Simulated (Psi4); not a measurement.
# SO2F2 (sulfuryl fluoride) at BLYP/6-311+G(d,p)

What is the vertical electron affinity of SO2F2 (sulfuryl fluoride) at BLYP/6-311+G**? 

The calculation is run with Psi4 1.11.

3 further runs of the same task are left out: 3 set aside as unsound or not needed.

**What was measured.**

From NIST CCCBDB, for the gas: dipole moment 1.12 D.

The runs below are set against these values where they give the same quantity.

## 1. The system as given

SO2F2: 5 atoms, total charge 0, spin state singlet. SMILES: `O=S(=O)(F)F`. The coordinates come from a PBE0-D4/def2-TZVP relaxation.

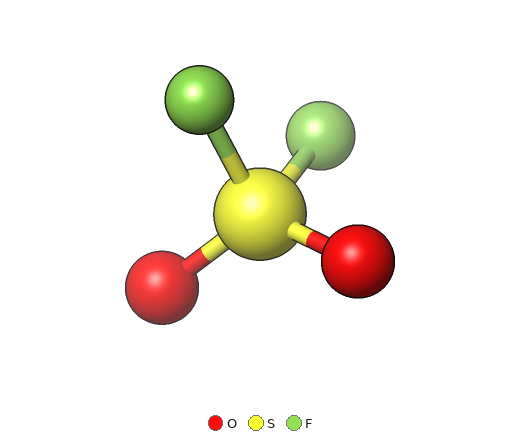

The structure, seen from a chosen angle (oxygen red, sulfur yellow, fluorine green).

## 2. Energy and forces at BLYP/6-311+G(d,p)

The input, job.py:

```python
import psi4

psi4.set_memory('1600 MB')
psi4.set_num_threads(1)
psi4.set_output_file('f2o2s.out', False)

geom = psi4.geometry("""
0 1
O
S 1 1.404085
O 2 1.404045 1 124.86098
F 2 1.539041 3 108.11909 1 -128.79758
F 2 1.539095 3 108.11494 4 -102.40338
symmetry c1
""")

options = {'basis': '6-311+G**', 'puream': True, 'e_convergence': 1e-09, 'd_convergence': 1e-08, 'scf_type': 'pk', 'dft_radial_points': 99, 'dft_spherical_points': 590}
psi4.set_options(options)

energy_value = psi4.gradient("BLYP", molecule=geom)
print('gradient / Eh bohr^-1')
print(energy_value.np.round(6))
```

On the command line:

```sh
python job.py
```

f2o2s.out, shortened:

```text
[...]
  Running in c1 symmetry.
[...]
  Nuclear repulsion =  291.836095137060738
[...]
  Multiplicity = 1
[...]
  Nalpha       = 25
  Nbeta        = 25
[...]
    Number of basis functions: 118
[...]
   @RKS iter   1:  -747.88689728615168    9.91277e-01   1.01142e-02 ADIIS/DIIS
[...]
   @RKS iter  13:  -748.33868924704359   -3.97904e-12   1.30800e-09 DIIS
[...]
    Orbital Energies [Eh]
    ---------------------
    Doubly Occupied:
       1A    -88.416300     2A    -24.376588     3A    -24.376571
       4A    -18.838031     5A    -18.838015     6A     -7.967851
       7A     -5.996952     8A     -5.996056     9A     -5.992448
      10A     -1.273482    11A     -1.197956    12A     -1.081995
      13A     -1.019982    14A     -0.675034    15A     -0.600394
      16A     -0.530876    17A     -0.518845    18A     -0.475211
      19A     -0.465684    20A     -0.446485    21A     -0.432165
      22A     -0.393978    23A     -0.380696    24A     -0.342533
      25A     -0.327101
[...]
  @RKS Final Energy:  -748.33868924704359
   => Energetics <=
    Nuclear Repulsion Energy =            291.8360951370607381
    One-Electron Energy =               -1612.6526710865477980
    Two-Electron Energy =                 636.4629389576680296
    DFT Exchange-Correlation Energy =     -63.9850522552245877
    Empirical Dispersion Energy =           0.0000000000000000
    VV10 Nonlocal Energy =                  0.0000000000000000
    Total Energy =                       -748.3386892470435896
[...]
 Multipole Moments:
 ------------------------------------------------------------------------------------
     Multipole            Electronic (a.u.)      Nuclear  (a.u.)        Total (a.u.)
 ------------------------------------------------------------------------------------
 L = 1.  Multiply by 2.5417464519 to convert [e a0] to [Debye]
 Dipole X            :          0.0000644            0.0000261            0.0000905
 Dipole Y            :          1.7558378           -1.4371781            0.3186597
 Dipole Z            :          0.9168377           -0.7503155            0.1665222
 Magnitude           :                                                    0.3595464
[...]
  -Total Gradient:
     Atom            X                  Y                   Z
    ------   -----------------  -----------------  -----------------
       1        0.000006805498    -0.000817046628     0.062449613327
       2        0.000025440580     0.019775043709     0.010397397215
       3       -0.000004132394     0.050816902727    -0.036406136086
       4       -0.044343000795    -0.034917289196    -0.018237622150
       5        0.044315430885    -0.034897695530    -0.018220568314
[...]
```

Standard output:

```text
gradient / Eh bohr^-1
[[ 7.0000e-06 -8.1700e-04  6.2450e-02]
 [ 2.5000e-05  1.9775e-02  1.0397e-02]
 [-4.0000e-06  5.0817e-02 -3.6406e-02]
 [-4.4343e-02 -3.4917e-02 -1.8238e-02]
 [ 4.4315e-02 -3.4898e-02 -1.8221e-02]]
```

It took 23 s on 1 thread of AMD EPYC 7B13 (Zen 3), shared host; peak memory 0.69 GiB.

## 3. The doublet anion, same level

The input, input.json:

```json
{
  "schema_name": "qcschema_input",
  "schema_version": 1,
  "molecule": {
    "schema_name": "qcschema_molecule",
    "schema_version": 2,
    "symbols": ["O", "S", "O", "F", "F"],
    "geometry": [-0.73359168, -0.28553762, 2.68662363, 0.13398158, -0.18311446, 0.18122474, 2.13463463, -1.62932186, -0.79122833, -2.15598854, -0.50569071, -1.58245666, 0.620964, 2.60366465, -0.49397441],
    "molecular_charge": -1,
    "molecular_multiplicity": 2,
    "fix_symmetry": "c1"
  },
  "driver": "gradient",
  "model": {
    "method": "blyp",
    "basis": "6-311+G**"
  },
  "keywords": {
    "reference": "uks",
    "puream": true,
    "e_convergence": 1e-09,
    "d_convergence": 1e-08,
    "scf_type": "pk",
    "dft_radial_points": 99,
    "dft_spherical_points": 590,
    "maxiter": 200,
    "scf_properties": ["DIPOLE", "MAYER_INDICES", "WIBERG_LOWDIN_INDICES"]
  }
}
```

On the command line:

```sh
psi4 --qcschema input.json -n 1 --memory 1600MB
```

stdout, shortened:

```text
[...]
  Running in c1 symmetry.
[...]
  Nuclear repulsion =  291.836081374620960
[...]
  Multiplicity = 2
[...]
  Nalpha       = 26
  Nbeta        = 25
[...]
    Number of basis functions: 118
[...]
   @UKS iter   1:  -747.71991269954253    1.15826e+00   1.11152e-02 DIIS/ADIIS
[...]
   @UKS iter  15:  -748.31329611998933   -1.81899e-12   3.88050e-09 DIIS
[...]
   @S^2 Observed:                7.501625603E-01
[...]
  @UKS Final Energy:  -748.31329611998933
   => Energetics <=
    Nuclear Repulsion Energy =            291.8360813746209601
    One-Electron Energy =               -1622.8395133087042268
    Two-Electron Energy =                 646.8623258784872405
    DFT Exchange-Correlation Energy =     -64.1721900643933765
    Empirical Dispersion Energy =           0.0000000000000000
    VV10 Nonlocal Energy =                  0.0000000000000000
    Total Energy =                       -748.3132961199893316
[...]
 Multipole Moments:
 ------------------------------------------------------------------------------------
     Multipole            Electronic (a.u.)      Nuclear  (a.u.)        Total (a.u.)
 ------------------------------------------------------------------------------------
 L = 1.  Multiply by 2.5417464519 to convert [e a0] to [Debye]
 Dipole X            :         -0.8737720            0.7479968           -0.1257752
 Dipole Y            :          1.1943278           -1.0223140            0.1720138
 Dipole Z            :         -1.1820084            1.0118444           -0.1701640
 Magnitude           :                                                    0.2726975
[...]
  -Total Gradient:
     Atom            X                  Y                   Z
    ------   -----------------  -----------------  -----------------
       1        0.030488832984     0.005141715323    -0.092455147271
       2       -0.021200017389     0.028960401957    -0.028749742138
       3       -0.073785298932     0.054012659489     0.033963468110
       4        0.082724440304     0.012428785989     0.063421269691
       5       -0.018206545430    -0.100571966276     0.023844511070
[...]
```

The result, in JSON:

```text
{
 "driver": "gradient",
 "model": {
  "method": "blyp",
  "basis": "6-311+G**"
 },
 "success": true,
 "return_result": [0.03048883298418223, 0.005141715323430204, -0.09245514727124904, -0.021200017388826757, 0.028960401956681966, -0.028749742138070168, -0.07378529893248337, 0.0540126594887293, 0.033963468109946465, 0.08272444030392001, 0.012428785989168422, 0.06342126969057094, -0.018206545429937555, -0.1005719662764446, 0.023844511070001607],
 "properties": {
  "calcinfo_nbasis": 118,
  "calcinfo_nmo": 118,
  "calcinfo_nalpha": 26,
  "calcinfo_nbeta": 25,
  "calcinfo_natom": 5,
  "nuclear_repulsion_energy": 291.83608137462096,
  "return_energy": -748.3132961199893,
  "return_gradient": [0.03048883298418223, 0.005141715323430204, -0.09245514727124904, -0.021200017388826757, 0.028960401956681966, -0.028749742138070168, -0.07378529893248337, 0.0540126594887293, 0.033963468109946465, 0.08272444030392001, 0.012428785989168422, 0.06342126969057094, -0.018206545429937555, -0.1005719662764446, 0.023844511070001607],
  "scf_one_electron_energy": -1622.8395133087042,
  "scf_two_electron_energy": 646.8623258784872,
  "scf_xc_energy": -64.17219006439338,
  "scf_dipole_moment": [-0.12577520311834167, 0.17201378759292107, -0.1701639834689792],
  "scf_total_energy": -748.3132961199893,
  "scf_total_gradient": [0.03048883298418223, 0.005141715323430204, -0.09245514727124904, -0.021200017388826757, 0.028960401956681966, -0.028749742138070168, -0.07378529893248337, 0.0540126594887293, 0.033963468109946465, 0.08272444030392001, 0.012428785989168422, 0.06342126969057094, -0.018206545429937555, -0.1005719662764446, 0.023844511070001607],
  "scf_iterations": 15
 }
}
```

Run time: 35 s. Hardware: 1 thread of AMD EPYC 7B13 (Zen 3), shared host; peak memory 0.7 GiB.

## 4. What came out

At BLYP/6-311+G**:

| quantity | value |
| --- | --- |
| singlet SO2F2: total energy | -748.33869 Eh |
| singlet SO2F2: dipole moment | 0.91 D |
| singlet SO2F2: HOMO energy | -8.90 eV |
| singlet SO2F2: LUMO energy | -1.79 eV |
| singlet SO2F2: HOMO–LUMO gap | 7.12 eV |
| singlet SO2F2: largest force on an atom | 3.215 eV/Å |
| doublet anion: total energy | -748.31330 Eh |
| doublet anion: HOMO energy (highest over α and β) | 2.75 eV |
| doublet anion: LUMO energy (lowest over α and β) | 3.02 eV |
| doublet anion: ⟨S²⟩ | 0.750 |
| doublet anion: largest force on an atom | 5.398 eV/Å |
| vertical electron affinity (to the doublet anion) | -0.691 eV |

**Reading.** The anion lies 0.69 eV (66.7 kJ/mol) above the neutral: the electron isn't bound at this level, and such a value depends on the basis. The largest force (singlet SO2F2) is 3.21 eV/Å: the shape isn't a stationary point for this species at this level. At BLYP/6-311+G**: Experiment gives 1.12 D for the dipole moment (NIST CCCBDB), so the computed value is 0.21 D (18 %) too low. The HOMO (doublet anion) lies at positive energy, 2.75 eV, as semi-local functionals often give for anions; only total energies tell whether the electron is bound.
